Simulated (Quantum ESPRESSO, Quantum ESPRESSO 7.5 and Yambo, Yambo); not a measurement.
# MoSe2 (P6_3/mmc): bands and cutoff in G0W0 with Yambo

What does each rung of G0W0 on MoSe2 (P6_3/mmc) buy?

Method: PBE and many-body steps on it, plane waves, in Quantum ESPRESSO 7.5 and Yambo 5.3.0.

The database entry behind the starting cell has ideal inner coordinates that were not refined, so it need not match the best structure at ambient conditions.

### 1. Starting point

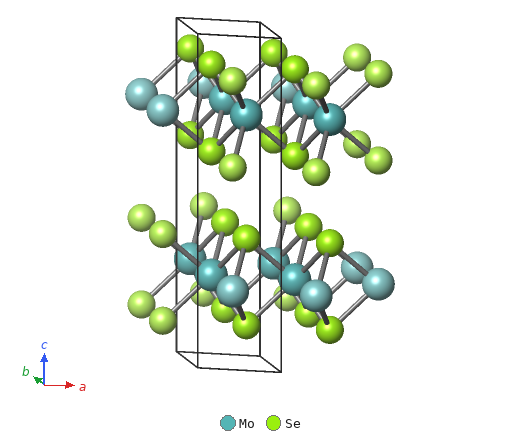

The cell as given, slightly off an axis (molybdenum teal, selenium green). 2×2×1 cells are drawn. Some periodic images of atoms are drawn too.

Structure file:

```cif
data_structure
_symmetry_space_group_name_H-M 'P 1'
_symmetry_Int_Tables_number 1
_cell_length_a 3.2880
_cell_length_b 3.2880
_cell_length_c 12.9000
_cell_angle_alpha 90.000
_cell_angle_beta 90.000
_cell_angle_gamma 120.000
_cell_volume 120.78
loop_
_atom_site_label
_atom_site_type_symbol
_atom_site_fract_x
_atom_site_fract_y
_atom_site_fract_z
_atom_site_occupancy
Mo1 Mo 0.33333 0.66667 0.25000 1
Mo2 Mo 0.66667 0.33333 0.75000 1
Se3 Se 0.33333 0.66667 0.62024 1
Se4 Se 0.66667 0.33333 0.12024 1
Se5 Se 0.33333 0.66667 0.87976 1
Se6 Se 0.66667 0.33333 0.37976 1
```

Geometry: measured (diffraction); atoms relaxed with PBE. The runs that relaxed it are not among those shown.

### 2. Empty states on the mesh, 6×6×1 mesh, 296 bands

This step: Quantum ESPRESSO 7.5; DFT, PBE, plane waves, norm-conserving pseudopotentials.

The sums over transitions need many empty states on a uniform mesh; this step solves for them.

pw.in reads:

```
&control
  calculation = 'nscf'
  prefix = 'x'
  outdir = 'o'
  pseudo_dir = 'pseudo'
/
&system
  ibrav = 0
  nat = 6
  ntyp = 2
  ecutwfc = 104.0
  nbnd = 296
  force_symmorphic = .true.
/
&electrons
  conv_thr = 1e-9
  electron_maxstep = 80
  diago_full_acc = .true.
  diago_thr_init = 5e-6
/
ATOMIC_SPECIES
  Mo 95.95 Mo.upf
  Se 78.971 Se.upf
CELL_PARAMETERS angstrom
  3.2880000000 0.0000000000 0.0000000000
  -1.6440000000 2.8474915276 0.0000000000
  0.0000000000 0.0000000000 12.9000000000
ATOMIC_POSITIONS crystal
  Mo 0.3333333333 0.6666666667 0.2500000000
  Mo 0.6666666667 0.3333333333 0.7500000000
  Se 0.3333333333 0.6666666667 0.6202353163
  Se 0.6666666667 0.3333333333 0.1202353163
  Se 0.3333333333 0.6666666667 0.8797646837
  Se 0.6666666667 0.3333333333 0.3797646837
K_POINTS automatic
  6 6 1 0 0 0
```

Launch:

```
$ OMP_NUM_THREADS=1 mpirun -n 4 pw.x -nk 4 -in pw.in > pw.out
```

What it wrote:

```text
Program PWSCF v.7.5 starts

     This program is part of the open-source Quantum ESPRESSO suite
     for quantum simulation of materials; please cite
         "P. Giannozzi et al., J. Phys.:Condens. Matter 21 395502 (2009);
         "P. Giannozzi et al., J. Phys.:Condens. Matter 29 465901 (2017);
         "P. Giannozzi et al., J. Chem. Phys. 152 154105 (2020);
     in publications or presentations arising from this work. More details at

     Atomic positions and unit cell read from directory:
     o/x.save/

     Message from routine setup:
[...]
-134.0470-134.0470-134.0470-134.0470-133.9988-133.9988-133.9988-133.9988
[...]
[... 25 further rows ...]
    89.5073  89.9695  90.0268  90.0350  90.2076  90.3491  90.4752  91.1939
    91.2697  91.3432  91.4518  91.8307  91.8433  92.0775  92.5323  93.0762

          k = 0.0000-0.5774 0.0000 ( 14632 PWs)   bands (ev):

     [... further k-points ...]

     highest occupied, lowest unoccupied level (ev):    13.5667   14.4100

     XML data file, pseudopotentials, collected wavefunctions

=------------------------------------------------------------------------------=
   JOB DONE.
=------------------------------------------------------------------------------=
```

Elapsed: 93 s, on 4 MPI ranks of Arm Neoverse V2, shared host; peak memory 1.8 GiB; 6.2 min of CPU time.

Numbers from this step:

- gap: 0.8434 eV
- k of the valence top: 0, 0, 0
- k of the conduction bottom: 0.1667, 0.1667, 0
- least direct gap: 1.442 eV
- k points computed: 7
- lowest point of the top converged band, above the valence top: 77.2601 eV

On this mesh the gap is 0.843 eV.

The density comes from a self-consistent run that is not shown.

### 3. Conversion and set-up

This step: Yambo 5.3.0; conversion and set-up on PBE, plane waves, norm-conserving pseudopotentials.

The states are converted to the many-body program's format and the q mesh is built.

Launch:

```
$ (cd o/x.save; p2y > p2y.log; mv SAVE ../..); yambo > setup.log
```

What it wrote:

```text
 Yambo, version 5.3.0

 [02] CORE Variables Setup
 =========================

  [02.01] Unit cells
  ==================

  Cell kind             :  HCP
  Atoms in the cell     :  Mo  Se
  number of Mo atoms    :  2
  number of Se atoms    :   4

  List of atomic masses
  Mass of Mo    :  95.95000
  Mass of Se    :  78.97100

  List of atomic coordinates    : [cc]
  Mo1       : -0.31067E-09   3.5873       6.0944      order 1
  Mo2       :   3.10671   1.79366  18.28310  order 2
  Se1       : -0.31067E-09   3.5873       15.120      order 3
[...]
BZ  Q-points                                      :   36

 K/Q-points units:
 rlu = crystal or reduced units; cc = cartesian coordinates; iku = interal k-units

 Q [1]          [rlu]:  0.000000  0.000000  0.000000
 Q [2]          [rlu]: -0.41951E-17  0.16667       0.0000
 Q [3]          [rlu]: -0.83903E-17  0.33333       0.0000
 Q [4]          [rlu]:  0.12585E-16 -0.50000       0.0000
 Q [5]          [rlu]:  0.166667  0.166667  0.000000
 Q [6]          [rlu]:  0.166667  0.333333  0.000000
 Q [7]          [rlu]:  0.333333  0.333333  0.000000

  [03.01] X indexes
  =================

   [03.01.01] Sigma indexes
   ========================

 [06] Game Over & Game summary
```

### 4. 91 bands, 54.4 eV

Now the one-shot GW correction: screening in the RPA, then the self-energy of the levels asked for.

This step: G0W0 on PBE, plane waves, norm-conserving pseudopotentials.

gw1.in reads:

```
HF_and_locXC
gw0
dyson
ppa
em1d
rim_cut
RandQpts= 1000000
RandGvec= 1 RL
EXXRLvcs= 104 Ry
VXCRLvcs= 416 Ry
Chimod= "HARTREE"
% BndsRnXp
 1 | 91 |
%
NGsBlkXp= 4 Ry
% LongDrXp
 1 | 1 | 1 |
%
% GbndRnge
 1 | 91 |
%
DysSolver= "n"
ExtendOut
PPAPntXp= 27.21138 eV
% QPkrange
 1 | 1 | 61 | 64 |
 5 | 5 | 61 | 64 |
 7 | 7 | 61 | 64 |
%
```

Launch:

```
$ OMP_NUM_THREADS=2 mpirun -n 2 yambo -F gw1.in -J gw1 -C gw1 > gw1.log
```

What it wrote:

```text
 Yambo, version 5.3.0

 [02] CORE Variables Setup
 =========================

  [... cell, symmetries and grids as in the set-up ...]

  [02.05] Energies & Occupations
  ==============================

  [X] === General ===
  [X] Electronic Temperature                        :  0.000000  0.000000 [eV K]
  [X] Bosonic    Temperature                        :  0.000000  0.000000 [eV K]
  [X] Finite Temperature mode                       : no
  [X] El. density                                   :  0.10267E+25 [cm-3]
  [X] Fermi Level                                   :  13.56666 [eV]

  [X] === Gaps and Widths ===
  [X] Conduction Band Min                           :  0.843366 [eV]
  [X] Valence Band Max                              :  0.000000 [eV]
  [X] Filled Bands                                  :   62
  [X] Empty Bands                                   :   63  296
  [X] Direct Gap                                    :  1.441690 [eV]
  [X] Direct Gap localized at k                     :   7
  [X] Indirect Gap                                  :  0.843366 [eV]
  [X] Indirect Gap between kpts                     :   1   5
  [X] Last valence band width                       :  1.264845 [eV]
  [X] 1st conduction band width                     :  1.650039 [eV]

 [03] Transferred momenta grid and indexing
 ==========================================

 IBZ Q-points                                      :   7
 BZ  Q-points                                      :   36

 K/Q-points units:
 rlu = crystal or reduced units; cc = cartesian coordinates; iku = interal k-units

 Q [1]          [rlu]:  0.000000  0.000000  0.000000
 Q [2]          [rlu]: -0.41951E-17  0.16667       0.0000
 Q [3]          [rlu]: -0.83903E-17  0.33333       0.0000
 Q [4]          [rlu]:  0.12585E-16 -0.50000       0.0000
 Q [5]          [rlu]:  0.166667  0.166667  0.000000
 Q [6]          [rlu]:  0.166667  0.333333  0.000000
 Q [7]          [rlu]:  0.333333  0.333333  0.000000

 [04] Coloumb potential Random Integration (RIM)
 ===============================================

  [04.01] RIM initialization
  ==========================

  * Diagonal components only detected *

  8 x (sBL volume)        :  0.067631 [a.u.]
  sBZ random points       :  1000000
  Points outside the sBZ  :   7993074
  RL volume               :  0.304340 [a.u.]
  Integrated volume       :  0.304604 [a.u.]

  [04.02] RIM integrals
  =====================

  Gamma point sphere radius             :  0.073904 [a.u.]
  Points outside the sphere             :   799512
  [Int_sBZ(q=0) 1/q^2]*(Vol_sBZ)^(-1/3) =:  7.606587
                                 should be <:  7.795600

  Summary of Coulomb integrals for non-metallic bands |Q|[au] RIM/Bare

  Q [1] 0.100000E-4 0.975754 * Q [2] 0.194611 0.982165
  Q [5] 0.337076 0.996521 * Q [3] 0.389222 0.997663
  Q [6] 0.514892 0.999189 * Q [4] 0.583833 1.000158
  Q [7] 0.674152 0.999910

 [05] Dipoles
 ============

  [05.01] Setup: observables and procedures
  =========================================

  [WARNING] [x,Vnl] slows the Dipoles computation. To neglect it rename the ns.kb_pp file

 [06] Dynamic Dielectric Matrix (PPA)
 ====================================

 [WR./gw1//ndb.pp]---------------------------------------------------------------
  Brillouin Zone Q/K grids (IBZ/BZ)                :    7   36    7   36
  RL vectors                                       :  17459 [WF]
  Coulomb cutoff potential                         : none
  Electronic Temperature                           :  0.000000 [K]
  Bosonic    Temperature                           :  0.000000 [K]
  PPA    diel. fun.  energies                      : Perdew, Burke & Ernzerhof(X)+Perdew, Burke & Ernzerhof(C)
  wavefunctions                                    : Perdew, Burke & Ernzerhof(X)+Perdew, Burke & Ernzerhof(C)
  Global Gauge                                     : length
  X matrix size                                    :   99
  X band range                                     :    1   91
[...]
RL vectors in the sum                            :  17459
  [r,Vnl] included                                 : yes
  Field direction                                  :  0.577350E-5  0.577350E-5  0.577350E-5
  BZ energy Double Grid                            : no
  BZ energy DbGd points                            : 0
  BZ Q point size factor                           : -1.000000
  X Optical Averaged directions                    : none

 [07] Local Exchange-Correlation + Non-Local Fock
 ================================================

 [VXC] Plane waves :  116841
 [EXS] Plane waves :  14605

 QP @ state[ 1 ] K range:  1  1
 QP @ state[ 1 ] b range:   61   64
 QP @ state[ 2 ] K range:   5   5
 QP @ state[ 2 ] b range:   61   64
 QP @ state[ 3 ] K range:   7   7
 QP @ state[ 3 ] b range:   61   64

 [xc] Functional : Perdew, Burke & Ernzerhof(X)+Perdew, Burke & Ernzerhof(C)
 [xc] LIBXC used to calculate xc functional
  PP Number of Atomic Species                      :  2
  NLCC RL compoments                               :  116841
  PP Number of Atomic Species                      :  2
  NLCC RL compoments                               :  116841

 [xc] E_xc :  -116.8594 [Ha]
      E_xc :  -233.7189 [Ry]

  Local XC kind (lXC) : Perdew, Burke & Ernzerhof(X)+Perdew, Burke & Ernzerhof(C)
  Non-Local XC kind (nlXC) : Hartree-Fock

  Corrections @ K [1] :  [eV]
 <61|nlXC|61> = -16.73425 -0.10329E-16 <61|lXC|61> = -14.87751  0.18882E-15
 <62|nlXC|62> = -17.22304 -0.21239E-17 <62|lXC|62> = -16.92779 -0.18882E-15
 <63|nlXC|63> = -12.13753 -0.14744E-17 <63|lXC|63> = -16.45564 -0.18882E-15
 <64|nlXC|64> = -12.13746  0.17723E-17 <64|lXC|64> = -16.45564  0.37763E-15

  Corrections @ K [5] :  [eV]
 <61|nlXC|61> = -17.35795 -0.52183E-17 <61|lXC|61> = -16.40610 -0.12451E-24
 <62|nlXC|62> = -17.48461 -0.97887E-17 <62|lXC|62> = -16.48916  0.94408E-16
[...]
Corrections @ K [7] :  [eV]
[...]
<62|nlXC|62> = -16.81087  0.22798E-17 <62|lXC|62> = -16.65267  0.23602E-16
 <63|nlXC|63> = -13.34936 -0.31432E-18 <63|lXC|63> = -17.61159  0.18882E-15
 <64|nlXC|64> = -13.34936 -0.22794E-17 <64|lXC|64> = -17.61159  0.56645E-15

  [07.01] Hartree-Fock occupations report
  =======================================

  [Hartree-Fock] === General ===
  [Hartree-Fock] Electronic Temperature             :  0.000000  0.000000 [eV K]
  [Hartree-Fock] Bosonic    Temperature             :  0.000000  0.000000 [eV K]
  [Hartree-Fock] Finite Temperature mode            : no
  [Hartree-Fock] El. density                        :  0.10267E+25 [cm-3]
  [Hartree-Fock] Fermi Level                        :  13.56666 [eV]

  [Hartree-Fock] === Gaps and Widths ===
  [Hartree-Fock] Conduction Band Min                :  1.272962 [eV]
  [Hartree-Fock] Valence Band Max                   : -0.295258 [eV]
  [Hartree-Fock] Filled Bands                       :   62
  [Hartree-Fock] Empty Bands                        :   63  296
  [Hartree-Fock] Direct Gap                         :  1.954111 [eV]
  [Hartree-Fock] Direct Gap localized at k          :   6
  [Hartree-Fock] Indirect Gap                       :  1.568220 [eV]
  [Hartree-Fock] Indirect Gap between kpts          :   1   6
  [Hartree-Fock] Last valence band width            :  1.766932 [eV]
  [Hartree-Fock] 1st conduction band width          :  5.538558 [eV]

 [08] Dyson equation: Newton solver
 ==================================

  [08.01] G0W0 (W PPA)
  ====================

  [  GW  ] Bands range     :    1   91
  [GW/PPA] G damping       :  0.100000 [eV]

  QP @ state[ 1 ] K range:  1  1
  QP @ state[ 1 ] b range:   61   64
  QP @ state[ 2 ] K range:   5   5
  QP @ state[ 2 ] b range:   61   64
  QP @ state[ 3 ] K range:   7   7
  QP @ state[ 3 ] b range:   61   64

   Sc/G bands                                       :    1   91
   Sc/G damping                                     :  0.100000 ev
   Sc bands terminator                              : no
   Sx RL components                                 :  14605

   QP @ state[ 1 ] K range                          :  1  1
   QP @ state[ 1 ] b range                          :   61   64
   QP @ state[ 2 ] K range                          :   5   5
   QP @ state[ 2 ] b range                          :   61   64
   QP @ state[ 3 ] K range                          :   7   7
   QP @ state[ 3 ] b range                          :   61   64
   GF energies kind                                 : Perdew, Burke & Ernzerhof(X)+Perdew, Burke & Ernzerhof(C)
   GF WF`s kind                                     : Perdew, Burke & Ernzerhof(X)+Perdew, Burke & Ernzerhof(C)
   Xs energies kind                                 : Perdew, Burke & Ernzerhof(X)+Perdew, Burke & Ernzerhof(C)
   Xs WF`s kind                                     : Perdew, Burke & Ernzerhof(X)+Perdew, Burke & Ernzerhof(C)

 [11] Game Over & Game summary
```

This step gave:

| Property | Result |
| --- | --- |
| G0W0 gap on the points computed | 1.008 eV |
| starting gap on the mesh | 0.8434 eV |
| k of the valence top | 0, 0, 0 |
| k of the conduction bottom | 0.1667, 0.1667, 0 |
| least direct G0W0 gap on the computed points | 1.904 eV |
| Z at the valence top | 0.7906 |
| Z at the conduction bottom | 0.7967 |

The gap on the mesh goes from 0.84 eV to 1.01 eV, a correction of +0.16 eV.

[end of part 1 of 2]

[Paths, hosts, dates, memory and timing lines, banners, echoed tables and standing remarks are left out of the program output.]

[Logs are printed without paths, hosts, clocks, repeated set-up lines and the standing remarks that a program may print on its own settings, such as how far it seeks lower states.]

[Runs of the session that timed out or met a known fault of the program may be left out.]

[Hosts, paths, dates, database ids (printed as entryN), source tags and the programs' standing remarks are cut or masked in the printed files.]
